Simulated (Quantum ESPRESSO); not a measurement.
## BP (F-43m): from Born charge to LO-TO splitting

Aim: work out the LO frequency and the static dielectric constant of BP (F-43m) from one linear-response run, then check them.

Program: Quantum ESPRESSO 7.5. Level of theory: DFT PBE, scalar-relativistic, plane waves, GBRV ultrasoft pseudopotentials. Results are calculated unless marked as measured.

### Step 1. The relaxed structure

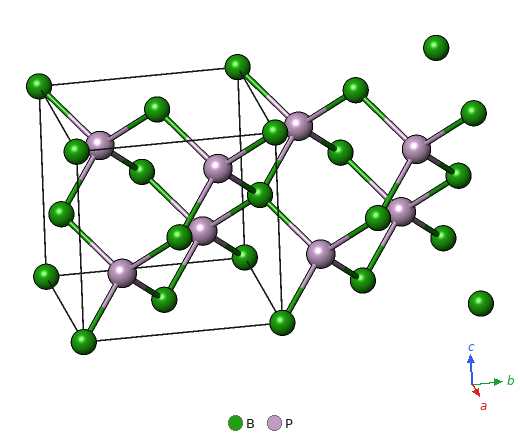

Start, viewed slightly off an axis; boron green, phosphorus pink. 1×2×1 cells are drawn. This picture shows the conventional cell, with its axes. Bonds to atoms that aren't drawn are left out. Some periodic images of atoms are drawn too.

This is the cell after its relaxation at this level of theory, not the database cell from which that began.

### Step 2. What the response run gave

A linear-response run on the relaxed cell, with the response to an electric field; only its zone-centre results are used. Cutoff 50 Ry, k mesh 12×12×12.

The program printed:

```text
[banners, grids, parts of the stress and lines that vanish by symmetry left out]
Program PHONON v.7.5
     Reading xml data from directory:

[...]
Exchange-correlation= PBE
                           (   1   4   3   4   0   0   0)
[...]
kinetic-energy cut-off    =      50.0000  Ry
     charge density cut-off    =     400.0000  Ry
     convergence threshold     =      1.0E-18
[...]
Exchange-correlation= PBE
                           (   1   4   3   4   0   0   0)
[...]
q = (   0.0000000   0.0000000   0.0000000 )
     25 Sym.Ops. (with q -> -q+G )
     G cutoff =  747.7723  (  21547 G-vectors)     FFT grid: ( 40, 40, 40)
     G cutoff =  373.8861  (   7631 G-vectors)  smooth grid: ( 27, 27, 27)
     number of k points=    72
[...]
Mode symmetry, T_d (-43m)  point group:
[...]
Dielectric constant
[...]
End of electric fields calculation
          Dielectric constant in cartesian axis
          (       9.177317609      -0.000000000       0.000000000 )
          (      -0.000000000       9.177317609      -0.000000000 )
          (      -0.000000000      -0.000000000       9.177317609 )
          Effective charges (d Force / dE) in cartesian axis without acoustic sum rule applied (asr)
           atom    1  B     Mean Z*:       -0.49383
      Ex  (       -0.49383        0.00000        0.00000 )
      Ey  (        0.00000       -0.49383       -0.00000 )
      Ez  (        0.00000       -0.00000       -0.49383 )
           atom    2  P     Mean Z*:        0.48999
      Ex  (        0.48999       -0.00000       -0.00000 )
      Ey  (       -0.00000        0.48999        0.00000 )
      Ez  (       -0.00000        0.00000        0.48999 )
          Effective charges Sum: Mean:       -0.00383
[...]
Effective charges (d Force / dE) in cartesian axis with asr applied:
           atom    1  B     Mean Z*:       -0.49191
[...]
atom    2  P     Mean Z*:        0.49191
[...]
Representation #   1 modes #   1   2   3
[...]
End of self-consistent calculation
     Convergence has been achieved
     Representation #   2 modes #   4   5   6
[...]
End of self-consistent calculation
     Convergence has been achieved
[...]
Dielectric constant in cartesian axis
          (       9.177317609      -0.000000000       0.000000000 )
          (      -0.000000000       9.177317609      -0.000000000 )
          (      -0.000000000      -0.000000000       9.177317609 )
          Effective charges (d Force / dE) in cartesian axis without acoustic sum rule applied (asr)
           atom    1  B     Mean Z*:       -0.49383
      Ex  (       -0.49383        0.00000        0.00000 )
      Ey  (        0.00000       -0.49383       -0.00000 )
      Ez  (        0.00000       -0.00000       -0.49383 )
           atom    2  P     Mean Z*:        0.48999
      Ex  (        0.48999       -0.00000       -0.00000 )
      Ey  (       -0.00000        0.48999        0.00000 )
      Ez  (       -0.00000        0.00000        0.48999 )
          Effective charges Sum: Mean:       -0.00383
[...]
Effective charges (d Force / dE) in cartesian axis with asr applied:
           atom    1  B     Mean Z*:       -0.49191
[...]
atom    2  P     Mean Z*:        0.49191
[...]
q = (    0.000000000   0.000000000   0.000000000 )
[...]
freq (    1) =       0.042900 [THz] =       1.430974 [cm-1]
     freq (    2) =       0.042900 [THz] =       1.430974 [cm-1]
     freq (    3) =       0.042900 [THz] =       1.430974 [cm-1]
     freq (    4) =      23.986510 [THz] =     800.103841 [cm-1]
     freq (    5) =      23.986510 [THz] =     800.103841 [cm-1]
     freq (    6) =      23.986510 [THz] =     800.103841 [cm-1]
[...]
Mode symmetry, T_d (-43m)  point group:
     freq (   1-   3) =          1.4  [cm-1]   --> T_2  G_15 P_4   I+R
     freq (   4-   6) =        800.1  [cm-1]   --> T_2  G_15 P_4   I+R

   JOB DONE.
```

```csv
quantity,value
cell volume Ω (Å³),23.488
mass of B (u),10.810
mass of P (u),30.974
"Born charge of B, raw (e)",-0.494
"Born charge of P, raw (e)",0.490
ε∞,9.177
ω(TO) after the sum rule (cm⁻¹),800.1
```

### Step 3. The calculation

The charges must sum to zero over the cell; taking off their mean, -0.002 e, leaves Z* = -0.492 e on B. In the polar mode B moves against P, so the reduced mass is μ = 10.81 × 30.97 / 41.78 = 8.013 u.

A longitudinal wave builds up a field that adds to the restoring force: ω(LO)² = ω(TO)² + 4π Z*² / (μ Ω ε∞), in Hartree atomic units. With μ = 14607 electron masses and Ω = 158.51 bohr³ the second term is 1.4310e-07 Ha², or 6893 cm⁻² (1 Ha = 219474.6 cm⁻¹).

So ω(LO) = √(640160 + 6893) = 804.4 cm⁻¹, and by the Lyddane-Sachs-Teller relation ε₀ = ε∞ (ω(LO)/ω(TO))² = 9.28.

### Step 4. Check against the program

The analysis program adds the same non-analytic term to the full matrix, here for q along (1 0 0).

The program printed:

```text
[banner, memory and clock lines left out]
Program DYNMAT v.7.5

     Reading Dynamical Matrix from file g.dyn
     ...Force constants read
     ...epsilon and Z* read

     Polarizability (A^3 units)
     multiply by 0.268401 for Clausius-Mossotti correction
        15.284389   -0.000000   -0.000000
        -0.000000   15.284389   -0.000000
         0.000000   -0.000000   15.284389

     IR activities are in (D/A)^2/amu units

# mode   [cm-1]    [THz]      IR
    1      0.00    0.0000    0.0000
    2      0.00    0.0000    0.0000
    3      0.00    0.0000    0.0000
    4    800.10   23.9864    0.6967
    5    800.10   23.9864    0.6967
    6    804.39   24.1152    0.6967
```

ε₀ comes from the program's run without a direction of q.

```csv
quantity,by hand,program
ω(LO) (cm⁻¹),804.4,804.4
ε₀,9.28,9.28
```

### Step 5. What came out

```yaml
to_mode: 800.1 cm⁻¹
lo_mode: 804.4 cm⁻¹
static_dielectric_constant: 9.276
```

The LO mode of BP (F-43m) lies at 804 cm⁻¹, 4 cm⁻¹ above the TO mode; the formula meets the program within 0.1 cm⁻¹, as it must for a cubic crystal with one polar mode. ω(LO)² − ω(TO)² goes with Z*²/ε∞: an error of 5 % in ε∞ would move the LO mode by 0.2 cm⁻¹, and semilocal functionals tend to overestimate ε∞. These are harmonic values at zero temperature, at the volume of this functional, for the structure held cubic; stability elsewhere in the zone is no part of this calculation.

Measured cost of this study's runs, whether or not they are used above (PBE, BP, 2 atoms, k-mesh 12×12×12, cutoff 50 Ry), on shared hosts:

| program | run | hardware | runs | wall time |
| --- | --- | --- | --- | --- |
| Quantum ESPRESSO's pw.x | SCF | 4 MPI ranks of Intel Xeon 6975P-C (Granite Rapids) | 1 | 3.4 s |
| Quantum ESPRESSO's ph.x | phonons by linear response | 4 MPI ranks of Intel Xeon 6975P-C (Granite Rapids) | 1 | 29 s |
| Quantum ESPRESSO's dynmat.x | zone-centre modes, IR and Raman | 1 thread of Intel Xeon 6975P-C (Granite Rapids) | 2 | 0.65 to 0.68 s each |

Each time is that of one step. Some steps read the files of earlier runs, which need not all be listed here.

[Host names and launcher messages were left out of these logs when they were recorded.]

[Logs are printed without paths, hosts, clocks, repeated set-up lines and the standing remarks that a program may print on its own settings, such as how far it seeks lower states.]

[Hosts, paths, dates, database ids (printed as entryN), source tags and the programs' standing remarks are cut or masked in the printed files.]
